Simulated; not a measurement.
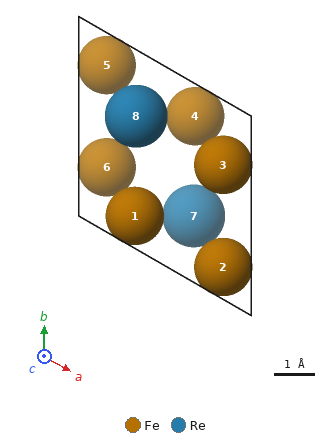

Figure 1. The structure (spheres-only view of the cell of the calculation, along the c axis; atoms are numbered from 1 in the order of the input). An atom can appear more than once, as a periodic image.

Single-point calculation of Fe3Re

- system: Fe3Re (P6₃/mmc, 8 atoms in the cell)
- method: DFT r2SCAN, scalar-relativistic, plane waves, PAW, no spin polarisation

The structure derives from a Materials Project entry. Figures and captions count atoms from 1; the log counts them from 0 in places.

### Output
```
scf.n_extra_bands = 8 over 63 filled bands (N_el = 126.0): the run solves 71 bands
Engine: dft, aarch64-unknown-linux-gnu
Pseudopotentials: kind: paw
Pseudopotential: Fe, paw, valence charge 16, recommended cutoff 500 eV (meta_gga), Fe.paw
Pseudopotential: Re, paw, valence charge 15, recommended cutoff 500 eV (meta_gga), Re.paw
Functional definition: r2SCAN
  parameter k0 = 0.174
  parameter k1 = 0.065
  parameter a1 = 4.9479
  exchange = r2scan_x(k0 = k0, k1 = k1, a1 = a1)
  correlation = r2scan_c
Crystal: 8 atoms, lattice volume = 91.248 Å³
Basis set: ecut = 500 eV, 2307 PW (Γ), exchange–correlation on 160×160×120 points (64 copies of the dense FFT grid, shifted against one another)
Bands: 71, of which v1, the nominal top of the filled ones, is band 63 counted from 1 (62 counted from 0)
Symmetry: 24 space group operations
Space group: P63/mmc (ITA 194), of the structure as read, at distance tolerance 4.5e-5 Å
k-points: 60 of 648
Non-local potential: Fe, projectors of the file, l = 0: 3, l = 1: 2, l = 2: 3, l = 3: 1
Non-local potential: Re, projectors of the file, l = 0: 3, l = 1: 2, l = 2: 2, l = 3: 1
PAW form: soft (Blöchl's): semilocal exchange-correlation on the pseudo side does not see the compensation charge
PAW frozen core: Fe, regenerated for the run's functional (the file was generated under x = pbe(κ = 0.804, μ = 0.2195149727645171), c = pbe(β = 0.06672455060314922))
PAW frozen core: Re, regenerated for the run's functional (the file was generated under x = pbe(κ = 0.804, μ = 0.2195149727645171), c = pbe(β = 0.06672455060314922))
PAW one-centre angular grid: Fe, 590 points (default); XC on 160 Gauss nodes
PAW one-centre angular grid: Re, 590 points (default); XC on 160 Gauss nodes
Initial density: read from a saved state, or passed on in memory by an earlier SCF of this step, an earlier step, the calling program or the single point that the run made first
Stability of the state it starts from, as read at its close in the unpolarized treatment: not read negative (Ritz values of 1 − χ₀K, real part plus size of imaginary part, from 0.74 to 0.92, by its mixing steps under the symmetry group of the SCF that read it)
Initial wavefunctions: pseudopotential atomic-orbital guess
Functional: x = r2scan, c = r2scan; τ floored in thin density (d = 2e-4 eV/Å³)
iter 1 solved again at ethr=7.07e-8 eV; its pass at ethr=3.10e-3 eV (dr2=8.91e-5 eV) is discarded
SCF iter   1: F=—  HF=-48673.749515 eV  |F-HF|=—  |Δ(HF+E_count)|=         —  Δρ=6.10e-6  dr2=3.77e-8  dr2_τ=1.52e-9  ethr=7.07e-8  ⟨swp⟩=3.8  Hψ=26255  notcnv=0
preconditioner: auto → Kerker (q_TF=auto, 2.879 Å⁻¹)  [metal: Δε(μ)=0.026 eV  Ē_g=3.732 eV  σ=0.050 eV  W_gap=0.28  n_scr=32 (ndim 8)  ℏωp=30.6 eV  f_vac=0.000  D(μ)=6.97/eV (n_scr^D=70)]
SCF iter   2: F=-48673.749515 eV  HF=-48673.749515 eV  |F-HF|=1.67e-8  |Δ(HF+E_count)|=   1.20e-7  Δρ=4.14e-6  dr2=1.62e-8  dr2_τ=2.65e-9  ethr=2.99e-11  ⟨swp⟩=7.2  Hψ=20439  notcnv=0
SCF 1 converged in 2 iterations: F = -48673.749515 eV  dr2 = 1.62e-8
  greatest PAW one-centre occupation: 1.000 electrons in one spin orbital (limit 2), on the Fe atom at site 4 (counted from 0), in its partial waves of l = 1
NSCF: frozen V_eff on 60 k-points
SCF converged after 2 iterations
Free energy (F): -48673.749515 eV
Harris-Foulkes:  -48673.749515 eV  (|F-HF|=1.67e-8)
Internal energy: -48673.740807 eV  (E = F + TS)
E sigma→0 (E₀):  -48673.745161 eV
Entropy (-TS):   -0.008708 eV (-1.089 meV/atom)
Fermi energy:    21.564824 eV
--- Per-component energies (eV) ---
  E_band       = -1350.824371
  E_kinetic    = 3212.535456
  E_local      = -13551.625418  (includes V_loc(G=0)·N_el)
  E_nonlocal   = 1391.718609
  E_hartree    = 5684.408388
  E_xc         = -1462.577468
  E_vxc        = -1704.981242  (∫ρ·V_xc dr)
  E_paw        = -25626.804633  (= ΣΔE_a)
  E_vpaw       = -2176.953813  (= ΣTr[D̂ρ^β])
  E_aug_tail   = 0.001423  (compensation charges beyond the density's cutoff)
  E_vtau       = 109.676742  (kinetic-family band-sum trace: ∫τ·v_τ [+ j·A + Jᵃ·Aᵃ] dr)
  E_ewald      = -18318.718573
  E_core_change = -2.678591  (= ΣΔE_core)
  E_smearing   = -0.008708  (= −TS)
  E_closure    = 0.000000  (closes the sum)
  Σ components = -48673.749515   (vs F -48673.749515, Δ=0.00e0)
--- Forces (eV/Å), atoms counted from 1 ---
  atom   1  Fe     0.09325928     0.05384327     0.00000000
  atom   2  Fe    -0.09325928     0.05384327     0.00000000
  atom   3  Fe    -0.00000000    -0.10768654     0.00000000
  atom   4  Fe    -0.09325928    -0.05384327     0.00000000
  atom   5  Fe     0.09325928    -0.05384327     0.00000000
  atom   6  Fe     0.00000000     0.10768654     0.00000000
  atom   7  Re     0.00000000    -0.00000000     0.00000000
  atom   8  Re    -0.00000000     0.00000000     0.00000000
  max |Σ_I F_I| component: 6.82e-17 eV/Å
--- Band table (eV; the first three rows and the last of 60) ---
  k-point 0: bands = ["-68.5903", "-68.5374", "-68.5374", "-68.5267", "-68.5068", "-68.5068", "-60.4349", "-60.4327", "-33.4434", "-33.4299", "-33.3684", "-33.3684", "-33.3490", "-33.3298", "-33.3298", "-33.3133", "-33.3133", "-33.2622", "-33.1450", "-33.1450", "-33.1429", "-33.1072", "-33.1072", "-33.1027", "-33.1027", "-33.0928", "-21.7196", "-21.7196", "-21.6892", "-21.6892", "-21.6838", "-21.6547", "11.8910", "15.9103", "16.3785", "16.3785", "16.4649", "16.4649", "16.6652", "16.6652", "16.8588", "16.8796", "17.8334", "19.1274", "19.5435", "19.5435", "19.8160", "19.8160", "19.8984", "20.0905", "20.0905", "20.1013", "20.1013", "20.2311", "20.3961", "20.6037", "20.6037", "20.6965", "20.6965", "20.8074", "21.0159", "21.0159", "22.0370", "22.5117", "22.7072", "22.7256", "23.2027", "23.2027", "23.4317", "23.4317", "23.4825"]
  k-point 1: bands = ["-68.5878", "-68.5362", "-68.5362", "-68.5291", "-68.5079", "-68.5079", "-60.4348", "-60.4328", "-33.4368", "-33.4299", "-33.3902", "-33.3902", "-33.3454", "-33.3410", "-33.3410", "-33.2834", "-33.2834", "-33.2577", "-33.1475", "-33.1426", "-33.1426", "-33.1062", "-33.1062", "-33.1032", "-33.1032", "-33.1030", "-21.7180", "-21.7180", "-21.6898", "-21.6898", "-21.6841", "-21.6575", "12.0783", "15.9045", "16.0573", "16.0573", "16.3935", "16.3935", "16.7405", "16.9767", "17.2202", "17.2202", "18.1104", "18.7084", "18.8568", "18.8568", "19.8730", "19.8730", "19.9824", "20.0327", "20.0327", "20.1565", "20.5167", "20.5167", "20.6580", "20.6580", "20.7638", "20.9402", "20.9981", "20.9981", "21.1579", "21.1579", "21.5057", "22.4989", "22.6020", "22.7005", "23.2066", "23.2066", "23.4029", "23.4029", "23.4523"]
  k-point 2: bands = ["-68.5809", "-68.5359", "-68.5329", "-68.5329", "-68.5112", "-68.5112", "-60.4347", "-60.4331", "-33.4292", "-33.4249", "-33.4149", "-33.4149", "-33.3675", "-33.3675", "-33.3279", "-33.2448", "-33.2357", "-33.2357", "-33.1605", "-33.1394", "-33.1394", "-33.1327", "-33.1052", "-33.1052", "-33.1045", "-33.1045", "-21.7134", "-21.7134", "-21.6918", "-21.6918", "-21.6844", "-21.6644", "12.6204", "15.7764", "15.7764", "15.7947", "16.3675", "16.3675", "16.6022", "17.2305", "17.8485", "17.8485", "18.1022", "18.2238", "18.2238", "18.6154", "19.9577", "19.9577", "19.9662", "20.1701", "20.1701", "20.2285", "20.3559", "20.3559", "20.4529", "20.6561", "20.6561", "20.7817", "21.4429", "21.4429", "21.9251", "22.0438", "22.0438", "22.1805", "22.5566", "22.6813", "23.0944", "23.0944", "23.2509", "23.2509", "23.3094"]
  k-point 59: bands = ["-68.5454", "-68.5454", "-68.5349", "-68.5349", "-68.5221", "-68.5221", "-60.4344", "-60.4344", "-33.3955", "-33.3955", "-33.3839", "-33.3839", "-33.3515", "-33.3515", "-33.2496", "-33.2496", "-33.2160", "-33.2160", "-33.1903", "-33.1903", "-33.1704", "-33.1704", "-33.1417", "-33.1417", "-33.1231", "-33.1231", "-21.7244", "-21.7244", "-21.7142", "-21.7142", "-21.6689", "-21.6689", "15.8730", "15.8730", "16.3982", "16.3982", "16.8689", "16.8689", "17.7476", "17.7476", "18.0424", "18.0424", "18.5590", "18.5590", "18.6948", "18.6948", "18.9049", "18.9049", "19.3125", "19.3125", "19.4965", "19.4965", "19.5972", "19.5972", "19.7390", "19.7390", "20.8524", "20.8524", "20.9298", "20.9298", "21.0013", "21.0013", "21.1027", "21.1027", "22.4130", "22.4130", "22.7374", "22.7374", "23.0074", "23.0074", "23.2596"]
--- Band densities, each state counted as filled ---
  window                                       electrons  max residual (eV)  cut levels
  e_range: [-0.25, 0.25]                        3.740741             4.5e-4           0
  e_range: [-1.2, 0]                           16.956790             2.9e-6           0
  e_range: [0, 1.2]                             8.913580             2.8e-6           0
  e_range: [-9.69, -6.45]                       2.157407             2.0e-6           0
  e_range: [-6.45, -3.22]                      20.413580             2.3e-6           0
```

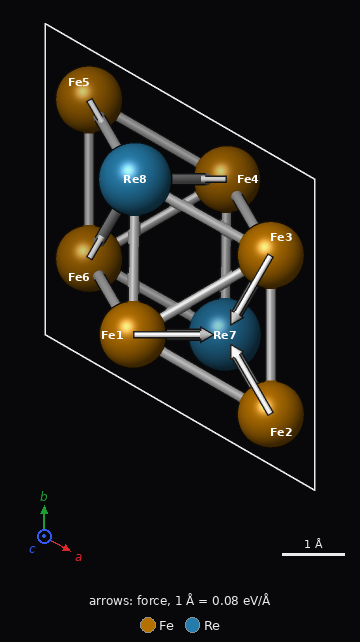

Figure 2. Forces on the atoms as white arrows (ball-and-stick view of the cell of the calculation, along the c axis; atoms are numbered from 1 in the order of the input). The largest act on all 6 Fe atoms (0.11 eV/Å). The geometry is not a stationary point of this energy.

This output came from the following input.

### Input file
```yaml
crystal:
  lattice:
    - [5.094475725, 0.0, 0.0]
    - [-2.5472378625, 4.4119453969, 0.0]
    - [0.0, 0.0, 4.059677]
  atoms:
    - { symbol: Fe, position: [0.32515, 0.162575, 0.75] }
    - { symbol: Fe, position: [0.837425, 0.162575, 0.75] }
    - { symbol: Fe, position: [0.837425, 0.67485, 0.75] }
    - { symbol: Fe, position: [0.67485, 0.837425, 0.25] }
    - { symbol: Fe, position: [0.162575, 0.837425, 0.25] }
    - { symbol: Fe, position: [0.162575, 0.32515, 0.25] }
    - { symbol: Re, position: [0.66666667, 0.33333333, 0.25] }
    - { symbol: Re, position: [0.33333333, 0.66666667, 0.75] }
basis:
  ecutwfc: 500
  fft_grid_basis: typed
kpoints:
  mp_grid: { grid: [9, 9, 8] }
hamiltonian:
  xc: r2scan
  pseudopotentials: { kind: paw }
scf:
  occupations: { method: gaussian, width: 0.05 }
  n_extra_bands: 8
output:
  forces: true
  stress: false
  eigenvalues: true
  bader: false
  write_density: false
  volumetric_format: npy
  band_densities:
    - { e_range: [-0.25, 0.25] }
    - { e_range: [-1.2, 0.0] }
    - { e_range: [0.0, 1.2] }
    - { e_range: [-9.69, -6.45] }
    - { e_range: [-6.45, -3.22] }
  dos:
    e_range: [-30, 8]
    de: 0.02
    method: { smearing: { sigma: 0.03, scheme: gaussian } }
    projected: { site_lists: { Fe: [Fe], Re: [Re] } }
checkpoint:
  read: start.run
  write: ck
  compress: false
  write_wavefunctions: false
  write_every: 100000
```

Run as:
```bash
dft run input.yaml --threads 2 --pin off --max-ram 4096MiB --backend cpu --events-out ev --progress --plain --runs-dir out
```

### Summary

| quantity | value |
| --- | --- |
| outcome | converged |
| space group (tolerance 0.01 Å) | P6₃/mmc (194) |
| electrons treated | 126 |
| free energy | −48673.7495 eV |
| Fermi energy | 21.565 eV |
| gap on the k-point mesh | none (metallic) |
| largest force (length of the vector) | 0.108 eV/Å |
| hardware | 2 threads of Arm Neoverse N1, 98 GiB of memory available, shared host |
| wall time | 67 s (CPU time 2.2 min) |
| peak memory | 0.83 GiB |

### Remarks

The run has no spin polarisation, so a magnetic state may lie lower. Spin–orbit coupling is left out, which matters for Re.
